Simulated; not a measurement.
# BiClO: the cell at several levels of theory, part 3 of 3

Plane waves.

## 4. Relaxation with PBE-D4

input.yaml

```yaml
crystal:
  lattice:
    - [3.9056743944, 0.0, 0.0]
    - [0.0, 3.9056743944, 0.0]
    - [0.0, 0.0, 7.3511065737]
  atoms:
    - { symbol: Bi, position: [0.5, 0.0, 0.3271798554] }
    - { symbol: Bi, position: [0.0, 0.5, 0.6728201446] }
    - { symbol: Cl, position: [0.0, 0.5, 0.146250914] }
    - { symbol: Cl, position: [0.5, 0.0, 0.853749086] }
    - { symbol: O, position: [0.0, 0.0, 0.5] }
    - { symbol: O, position: [0.5, 0.5, 0.5] }
kpoints:
  mp_grid: { grid: [6, 6, 4] }
hamiltonian:
  xc: pbe
  dispersion: d4
scf:
  occupations: { method: fermi_dirac, width: 0.02 }
relax:
  f_tol: 0.005
  cell: {}
output:
  write_density: true
  write_potential: true
  elf: true
  volumetric_format: npy
```

Output:

```text
Engine: dft, x86_64-unknown-linux-gnu
Pseudopotentials: kind: paw
Pseudopotential: Bi, paw, valence charge 15, recommended cutoff 420 eV (normal), Bi.paw
Pseudopotential: Cl, paw, valence charge 7, recommended cutoff 420 eV (normal), Cl.paw
Pseudopotential: O, paw, valence charge 6, recommended cutoff 420 eV (normal), O.paw
Functional definition: PBE
  parameter kappa = 0.804
  parameter beta = 0.06672455060314922
  exchange = pbe_x(kappa = kappa, mu = beta*pi^2/3)
  correlation = pbe_c(beta = beta)
Crystal: 6 atoms, lattice volume = 112.136 Å³
Basis set: ecut = 420 eV, 2193 PW (Γ), exchange–correlation on 54×54×100 points (8 copies of the dense FFT grid, shifted against one another)
Bands: 34, of which v1, the nominal top of the filled ones, is band 28 counted from 1 (27 counted from 0)
Symmetry: 16 space group operations
Space group: P4/nmm (ITA 129), of the structure as read, at distance tolerance 4.8e-5 Å
k-points: 30 of 144
Non-local potential: Bi, projectors of the file, l = 0: 2, l = 1: 2, l = 2: 2, l = 3: 2
Non-local potential: Cl, projectors of the file, l = 0: 2, l = 1: 2, l = 2: 2
Non-local potential: O, projectors of the file, l = 0: 2, l = 1: 2, l = 2: 1
PAW form: soft (Blöchl's): semilocal exchange-correlation on the pseudo side does not see the compensation charge
PAW one-centre angular grid: Bi, 590 points (default); XC on 64 Gauss nodes
PAW one-centre angular grid: Cl, 110 points (default); XC on 64 Gauss nodes
PAW one-centre angular grid: O, 110 points (default); XC on 64 Gauss nodes
Initial density: superposition of atomic densities (neutral atoms: chi_scale 0, normalization atom), corrected by the library's trained network
Initial wavefunctions: pseudopotential atomic-orbital guess
Functional: x = pbe(κ = 0.804, μ = 0.2195149727645171), c = pbe(β = 0.06672455060314922)
SCF iter   1: F=—  HF=-28091.402178 eV  |F-HF|=—  |Δ(HF+E_count)|=         —  Δρ=1.31e-3  dr2=1.04e-3  ethr=1.77e-3  ⟨swp⟩=7.7  Hψ=4498  notcnv=0
preconditioner: auto → Resta (q_TF=auto, 2.430 Å⁻¹)  ε∞=3.5  [insulator: Δε(μ)=2.683 eV  Ē_g=16.648 eV  σ=0.020 eV  W_gap=1.00  n_scr=28 (ndim 8)  ℏωp=26.2 eV  f_vac=0.006  D(μ)=0.00/eV (n_scr^D=0)  ε∞_Penn≈3.5]
SCF iter   2: F=—  HF=-28091.404639 eV  |F-HF|=—  |Δ(HF+E_count)|=   2.46e-3  Δρ=7.26e-4  dr2=4.41e-4  ethr=1.86e-6  ⟨swp⟩=2.9  Hψ=2513  notcnv=0
SCF iter   3: F=—  HF=-28091.405112 eV  |F-HF|=—  |Δ(HF+E_count)|=   4.73e-4  Δρ=1.61e-4  dr2=3.78e-5  ethr=7.88e-7  ⟨swp⟩=2.0  Hψ=1449  notcnv=0
SCF iter   4: F=—  HF=-28091.405126 eV  |F-HF|=—  |Δ(HF+E_count)|=   1.31e-5  Δρ=6.50e-5  dr2=4.66e-6  ethr=6.75e-8  ⟨swp⟩=2.8  Hψ=1823  notcnv=0
iter 5 did not close the SCF: its close was put off for the readings that it lacked (scf_convergence_deferred on its scf_iter line)
SCF iter   5: F=-28091.405126 eV  HF=-28091.405126 eV  |F-HF|=4.81e-8  |Δ(HF+E_count)|=   8.24e-7  Δρ=8.58e-6  dr2=7.92e-8  ethr=8.31e-9  ⟨swp⟩=3.0  Hψ=1864  notcnv=0
SCF iter   6: F=-28091.405126 eV  HF=-28091.405126 eV  |F-HF|=3.05e-9  |Δ(HF+E_count)|=   5.79e-8  Δρ=2.47e-6  dr2=6.47e-9  ethr=1.42e-10  ⟨swp⟩=6.7  Hψ=6953  notcnv=0
SCF 1 converged in 6 iterations: F = -28091.405126 eV  dr2 = 6.47e-9
relax step   1: F+E_penalty+E_count = -28091.40512639 eV  Δ(F+E_penalty+E_count) = +0.000e0 eV  max|allowed force component| = 2.276e-2 eV/Å  Δτ_max = 0.0000 Å  P = -0.017 GPa  Ω = 112.136 Å³  (6 SCF iters, dr2 threshold 1.00e-7 eV, accepted)
Crystal: 6 atoms, lattice volume = 112.219 Å³
Initial density: handed on by an earlier stage of this run
Initial wavefunctions: those handed on with the density
iter 1 solved again at ethr=1.23e-7 eV; its pass at ethr=3.10e-3 eV (dr2=6.89e-5 eV) is discarded
SCF iter   1: F=—  HF=-28091.404943 eV  |F-HF|=—  |Δ(HF+E_count)|=         —  Δρ=2.95e-4  dr2=6.64e-5  ethr=1.23e-7  ⟨swp⟩=2.2  Hψ=4532  notcnv=0
preconditioner: auto → Resta (q_TF=auto, 2.430 Å⁻¹)  ε∞=3.5  [insulator: Δε(μ)=2.682 eV  Ē_g=16.653 eV  σ=0.020 eV  W_gap=1.00  n_scr=36 (ndim 8)  ℏωp=26.2 eV  f_vac=0.009  D(μ)=0.00/eV (n_scr^D=0)  ε∞_Penn≈3.5]
SCF iter   2: F=—  HF=-28091.404887 eV  |F-HF|=—  |Δ(HF+E_count)|=   5.58e-5  Δρ=1.41e-4  dr2=1.72e-5  ethr=1.19e-7  ⟨swp⟩=2.3  Hψ=1681  notcnv=0
SCF iter   3: F=—  HF=-28091.404994 eV  |F-HF|=—  |Δ(HF+E_count)|=   1.07e-4  Δρ=3.07e-5  dr2=1.33e-6  ethr=3.07e-8  ⟨swp⟩=2.6  Hψ=1891  notcnv=0
iter 4 did not close the SCF: its close was put off for the readings that it lacked (scf_convergence_deferred on its scf_iter line)
SCF iter   4: F=-28091.404994 eV  HF=-28091.404994 eV  |F-HF|=1.22e-8  |Δ(HF+E_count)|=   4.47e-8  Δρ=5.09e-6  dr2=2.41e-8  ethr=2.37e-9  ⟨swp⟩=2.6  Hψ=1755  notcnv=0
iter 5 did not close the SCF: its close was put off for the readings that it lacked (scf_convergence_deferred on its scf_iter line)
SCF iter   5: F=-28091.404994 eV  HF=-28091.404994 eV  |F-HF|=2.66e-10  |Δ(HF+E_count)|=   1.21e-8  Δρ=1.22e-6  dr2=1.88e-9  ethr=4.30e-11  ⟨swp⟩=2.3  Hψ=1669  notcnv=0
SCF iter   6: F=-28091.404994 eV  HF=-28091.404994 eV  |F-HF|=8.37e-11  |Δ(HF+E_count)|=  9.13e-10  Δρ=2.82e-7  dr2=8.47e-11  ethr=3.35e-12  ⟨swp⟩=5.5  Hψ=6024  notcnv=0
SCF 2 converged in 6 iterations: F = -28091.404994 eV  dr2 = 8.47e-11
relax step   2: F+E_penalty+E_count = -28091.40499364 eV  Δ(F+E_penalty+E_count) = +1.328e-4 eV  max|allowed force component| = 2.786e-2 eV/Å  Δτ_max = 0.0033 Å  P = +0.023 GPa  Ω = 112.219 Å³  energy of the carried Pulay correction = -1.248e-4 eV  (6 SCF iters, dr2 threshold 3.24e-8 eV, rejected (line search))
Crystal: 6 atoms, lattice volume = 112.180 Å³
iter 1 solved again at ethr=3.63e-8 eV; its pass at ethr=3.10e-3 eV (dr2=2.04e-5 eV) is discarded
SCF iter   1: F=—  HF=-28091.405019 eV  |F-HF|=—  |Δ(HF+E_count)|=         —  Δρ=1.58e-4  dr2=1.96e-5  ethr=3.63e-8  ⟨swp⟩=2.3  Hψ=4929  notcnv=0
preconditioner: auto → Resta (q_TF=auto, 2.430 Å⁻¹)  ε∞=3.5  [insulator: Δε(μ)=2.683 eV  Ē_g=16.651 eV  σ=0.020 eV  W_gap=1.00  n_scr=28 (ndim 8)  ℏωp=26.2 eV  f_vac=0.009  D(μ)=0.00/eV (n_scr^D=0)  ε∞_Penn≈3.5]
SCF iter   2: F=—  HF=-28091.404974 eV  |F-HF|=—  |Δ(HF+E_count)|=   4.55e-5  Δρ=7.51e-5  dr2=5.11e-6  ethr=3.51e-8  ⟨swp⟩=2.3  Hψ=1636  notcnv=0
SCF iter   3: F=—  HF=-28091.405098 eV  |F-HF|=—  |Δ(HF+E_count)|=   1.24e-4  Δρ=1.69e-5  dr2=4.05e-7  ethr=9.12e-9  ⟨swp⟩=2.3  Hψ=1876  notcnv=0
SCF iter   4: F=—  HF=-28091.405098 eV  |F-HF|=—  |Δ(HF+E_count)|=   2.22e-9  Δρ=3.03e-6  dr2=8.68e-9  ethr=7.24e-10  ⟨swp⟩=2.5  Hψ=1725  notcnv=0
SCF iter   5: F=—  HF=-28091.405098 eV  |F-HF|=—  |Δ(HF+E_count)|=   4.10e-9  Δρ=6.68e-7  dr2=6.13e-10  ethr=1.55e-11  ⟨swp⟩=2.0  Hψ=1847  notcnv=0
SCF iter   6: F=-28091.405098 eV  HF=-28091.405098 eV  |F-HF|=2.18e-11  |Δ(HF+E_count)|=  2.76e-10  Δρ=1.65e-7  dr2=2.87e-11  ethr=1.00e-12  ⟨swp⟩=7.0  Hψ=5541  notcnv=0
SCF 3 converged in 6 iterations: F = -28091.405098 eV  dr2 = 2.87e-11
relax step   3: F+E_penalty+E_count = -28091.40509818 eV  Δ(F+E_penalty+E_count) = +2.821e-5 eV  max|allowed force component| = 1.390e-3 eV/Å  Δτ_max = 0.0016 Å  P = +0.005 GPa  Ω = 112.180 Å³  energy of the carried Pulay correction = -6.679e-5 eV  (6 SCF iters, accepted)
Initial wavefunctions: pseudopotential atomic-orbital guess (no wavefunctions were taken with the density)
iter 1 solved again at ethr=1.13e-7 eV; its pass at ethr=3.10e-3 eV (dr2=6.34e-5 eV) is discarded
SCF iter   1: F=—  HF=-28091.405076 eV  |F-HF|=—  |Δ(HF+E_count)|=         —  Δρ=1.60e-6  dr2=6.38e-10  ethr=1.13e-7  ⟨swp⟩=3.9  Hψ=7493  notcnv=0
eigensolver tolerance schedule: the retry pair's looser diagonalisation over-reported the residual by 99408.69 of it (diagonalisation noise at an unbounded share of the residual, at the tolerance the schedule requests for it); recorded, not acted on — ethr = c·dr2/N_el stays at c = 1.0e-1
SCF iter   2: F=—  HF=-28091.405144 eV  |F-HF|=—  |Δ(HF+E_count)|=   6.83e-5  Δρ=1.17e-6  dr2=3.80e-10  ethr=1.14e-12  ⟨swp⟩=4.2  Hψ=3408  notcnv=0
SCF iter   3: F=—  HF=-28091.405144 eV  |F-HF|=—  |Δ(HF+E_count)|=  2.66e-10  Δρ=7.16e-7  dr2=1.22e-10  ethr=1.00e-12  ⟨swp⟩=1.0  Hψ=1020  notcnv=0
iter 4 did not close the SCF: its close was put off for the readings that it lacked (scf_convergence_deferred on its scf_iter line)
SCF iter   4: F=-28091.405144 eV  HF=-28091.405144 eV  |F-HF|=1.09e-11  |Δ(HF+E_count)|=  2.40e-10  Δρ=4.93e-8  dr2=1.30e-12  ethr=1.00e-12  ⟨swp⟩=1.4  Hψ=1218  notcnv=0
iter 5 did not close the SCF: its close was put off for the readings that it lacked (scf_convergence_deferred on its scf_iter line)
SCF iter   5: F=-28091.405144 eV  HF=-28091.405144 eV  |F-HF|=1.09e-11  |Δ(HF+E_count)|=  3.64e-12  Δρ=1.19e-8  dr2=1.62e-13  ethr=1.00e-12  ⟨swp⟩=1.0  Hψ=1020  notcnv=0
iter 6 did not close the SCF: its close was put off for the readings that it lacked (scf_convergence_deferred on its scf_iter line)
SCF iter   6: F=-28091.405144 eV  HF=-28091.405144 eV  |F-HF|=0.00e0  |Δ(HF+E_count)|=  1.09e-11  Δρ=4.19e-9  dr2=1.63e-14  ethr=1.00e-12  ⟨swp⟩=1.0  Hψ=1020  notcnv=0
iter 7 did not close the SCF: its close was put off for the readings that it lacked (scf_convergence_deferred on its scf_iter line)
SCF iter   7: F=-28091.405144 eV  HF=-28091.405144 eV  |F-HF|=3.64e-12  |Δ(HF+E_count)|=    0.00e0  Δρ=9.43e-10  dr2=8.05e-16  ethr=1.00e-12  ⟨swp⟩=1.0  Hψ=1020  notcnv=0
SCF iter   8: F=-28091.405144 eV  HF=-28091.405144 eV  |F-HF|=0.00e0  |Δ(HF+E_count)|=    0.00e0  Δρ=2.90e-10  dr2=9.80e-17  ethr=1.00e-12  ⟨swp⟩=2.6  Hψ=3067  notcnv=0
SCF 4 converged in 8 iterations: F = -28091.405144 eV  dr2 = 9.80e-17
relax step   4: F+E_penalty+E_count = -28091.40514449 eV  Δ(F+E_penalty+E_count) = -4.631e-5 eV  max|allowed force component| = 1.392e-3 eV/Å  Δτ_max = 0.0000 Å  P = +0.006 GPa  Ω = 112.180 Å³  stress off target by 2.68e-2 GPa  SCF on the basis re-selected at this cell (its energy is not comparable with the rows above)  (8 SCF iters)
basis re-selected at this cell: Δ(F+E_penalty+E_count) = -4.631e-5 eV, ΔP = +0.001 GPa vs the last step (what re-selecting the basis moved, of the pressure what is left beyond the Pulay correction that the steps carried, after the strain that the cell walked since its last selection, with what the two solves' SCF thresholds leave and, on support functions, any second-order correction that the steps lacked; it is no measure of the basis error at this ecutwfc). This SCF's stress stands 2.68e-2 GPa from its target on what of the cell is left free (relax.cell.stress_tol is 5.00e-2 GPa) and its largest allowed force component is 1.39e-3 eV/Å (relax.f_tol is 5.00e-3 eV/Å): within both
SCF converged after 8 iterations
Free energy (F): -28091.405144 eV
Harris-Foulkes:  -28091.405144 eV  (|F-HF|=0.00e0)
Internal energy: -28091.405144 eV  (E = F + TS)
E sigma→0 (E₀):  -28091.405144 eV
Fermi energy:    9.067587 eV
--- Per-component energies (eV) ---
  E_band       = -202.943493
  E_kinetic    = 1274.721797
  E_local      = -4702.055247  (includes V_loc(G=0)·N_el)
  E_nonlocal   = 1282.033137
  E_hartree    = 1652.184465
  E_xc         = -667.283714
  E_vxc        = -724.138651  (∫ρ·V_xc dr)
  E_paw        = -22960.465172  (= ΣΔE_a)
  E_vpaw       = -637.877660  (= ΣTr[D̂ρ^β])
  E_aug_tail   = 0.004201  (compensation charges beyond the density's cutoff)
  E_ewald      = -3968.575682
  E_disp       = -1.968929  (pairwise vdW)
  E_smearing   = -0.000000  (= −TS)
  E_closure    = 0.000000  (closes the sum)
  Σ components = -28091.405144   (vs F -28091.405144, Δ=0.00e0)
--- Forces (eV/Å), atoms counted from 1 ---
  atom   1  Bi     0.00000000     0.00000000     0.00079506
  atom   2  Bi     0.00000000     0.00000000    -0.00079506
  atom   3  Cl     0.00000000     0.00000000     0.00139203
  atom   4  Cl     0.00000000     0.00000000    -0.00139203
  atom   5  O      0.00000000     0.00000000     0.00000000
  atom   6  O      0.00000000     0.00000000     0.00000000
  max |Σ_I F_I| component: 0.00e0 eV/Å
--- Stress (GPa, compression-positive) ---
       -0.004705       0.000000       0.000000
        0.000000      -0.004705       0.000000
        0.000000       0.000000       0.026815
  P = ⅓ Tr σ = 0.0058 GPa (0.058 kbar)
--- Band table (eV; the first three rows and the last of 30) ---
  k-point 0: bands = ["-14.1752", "-13.9881", "-13.9873", "-13.9873", "-13.9793", "-13.9485", "-13.9352", "-13.9218", "-13.9218", "-13.9103", "-10.4896", "-8.0118", "-5.9622", "-5.6221", "-1.4813", "0.9662", "3.4089", "3.4089", "5.7881", "6.1949", "6.3051", "6.3051", "6.3122", "6.3122", "6.7422", "6.7422", "6.7904", "7.0412", "10.8785", "11.5941", "13.0739", "13.0739", "14.9333", "14.9333"]
  k-point 1: bands = ["-14.1752", "-13.9882", "-13.9872", "-13.9872", "-13.9791", "-13.9486", "-13.9352", "-13.9219", "-13.9219", "-13.9104", "-10.4872", "-8.0118", "-6.0755", "-5.5067", "-1.4154", "0.8358", "3.4269", "3.4269", "5.6678", "5.9700", "5.9700", "6.1939", "6.5401", "6.5401", "6.8510", "6.8510", "7.0288", "7.2639", "10.6232", "11.2203", "13.0903", "13.0903", "14.8500", "14.8500"]
  k-point 2: bands = ["-14.1752", "-13.9882", "-13.9871", "-13.9871", "-13.9790", "-13.9487", "-13.9352", "-13.9221", "-13.9221", "-13.9104", "-10.4848", "-8.0118", "-6.1545", "-5.4260", "-1.3422", "0.7008", "3.4459", "3.4459", "5.5722", "5.8200", "5.8200", "6.1928", "6.5764", "6.5764", "6.9655", "6.9655", "7.3468", "7.4206", "10.3890", "10.8183", "13.1086", "13.1086", "14.7654", "14.7654"]
  k-point 29: bands = ["-14.1603", "-14.1603", "-13.9704", "-13.9704", "-13.9245", "-13.9245", "-13.9216", "-13.9216", "-13.9144", "-13.9144", "-8.7929", "-8.7929", "-5.3377", "-5.3377", "-1.9105", "-1.9105", "3.2724", "3.2724", "5.0177", "5.0177", "5.5065", "5.5065", "6.0146", "6.0146", "6.3587", "6.3587", "7.2018", "7.2018", "12.2168", "12.2168", "13.8034", "13.8034", "14.3143", "14.3143"]
--- Relaxed structure (3 steps of the walk, 2 accepted, 1 SCFs on fresh bases) ---
  F+E_penalty+E_count = -28091.40514449 eV   max|allowed force component| = 1.392e-3 eV/Å   (the final SCF, on the basis selected at the relaxed cell)
  cell:  # Å, volume = 112.1801 Å³
    - [3.905858095663964, 1.218648021680004e-36, 0.0]
    - [1.218648021680004e-36, 3.905858095663964, 0.0]
    - [0.0, 0.0, 7.353313147057021]
  atoms:
    - { symbol: Bi, position: [0.5, 2.0064726892539128e-38, 0.32739536590260543] }
    - { symbol: Bi, position: [-8.928803467179915e-38, 0.5, 0.6726046340973945] }
    - { symbol: Cl, position: [3.110032668343566e-38, 0.5, 0.14637541479572014] }
    - { symbol: Cl, position: [0.5, -4.012945378507834e-39, 0.85362458520428] }
    - { symbol: O, position: [4.915858088672087e-38, -4.012945378507827e-39, 0.5] }
    - { symbol: O, position: [0.5, 0.5, 0.5] }
```

Run time: 8.9 s. Hardware: 1 × GPU with 2 threads of an x86-64 CPU, shared host; peak host memory 1.2 GiB.

The steps:

```
step  energy change (meV/atom)  largest force (eV/Å)  pressure (GPa)  volume (Å³/atom)
   1                       0.0                0.0228           -0.02            18.689
  2*                       0.0                0.0279            0.02            18.703
   3                       0.0                0.0014            0.00            18.697
   4                       0.0                0.0014            0.01            18.697
```

A star marks a trial step that the optimiser took back.

The table lists every geometry solved, with passes on a fresh basis, whose energies don't compare exactly with the rows above.

|  | before | after | change |
| --- | --- | --- | --- |
| a (Å) | 3.906 | 3.906 | +0.00 % |
| c (Å) | 7.351 | 7.353 | +0.03 % |
| volume (Å³/atom) | 18.689 | 18.697 | +0.04 % |
| shortest distance (Å) | 2.330 | 2.329 | -0.02 % |
| space group | P4/nmm | P4/nmm | same |

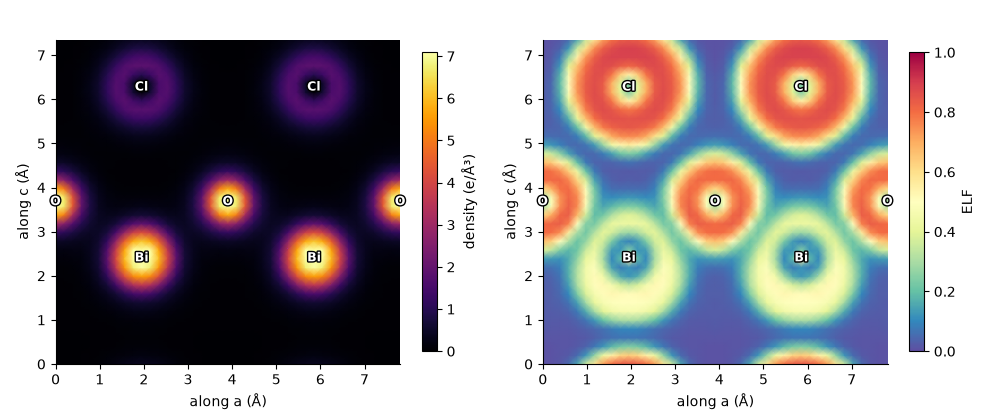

Density (left) and ELF (right) in a lattice plane of the grid's cell (edges 3.91 and 7.35 Å, at 0.000 of the third edge), which holds Bi and Cl and O. Only atoms in the plane are labelled; the density scale stops at 7.09 e/Å³. Both are smooth fields of the valence electrons: close to the nuclei they are not physical.

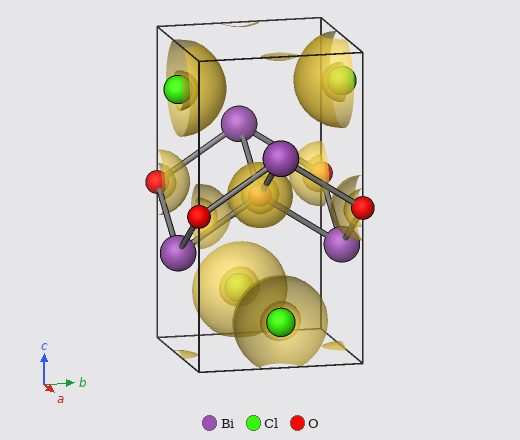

Surface of ELF = 0.77, drawn in one cell.

The highest ELF values outside the cores: 0.89 in the shell around Cl, 0.9 Å from Cl; 0.83 in the shell around O, 0.7 Å from O.

## 5. Results

This closing draws on all 3 parts.

```
       level  a (Å)  c (Å)  volume (Å³/atom)  space group  SCF geometries  from measured (%)
  PBE-D3(BJ)  3.906  7.351            18.689       P4/nmm               6               +1.1
r2SCAN+rVV10  3.887  7.372            18.564       P4/nmm               7               +0.4
      PBE-D4  3.906  7.353            18.697       P4/nmm               4               +1.1
```

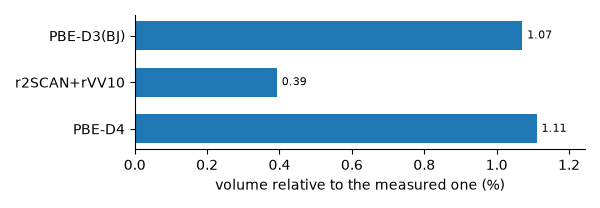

Relaxed volume of each level against the measured one.

From the start to the first minimum the volume moved by +1.1 %. The volume spreads over 0.7 % between the levels. The measured volume is 18.49 Å³/atom at 293 K (Crystallography Open Database); r2SCAN+rVV10 comes nearest (+0.4 %). The calculation is for a static lattice, without the thermal expansion and zero-point motion that a measured cell holds.
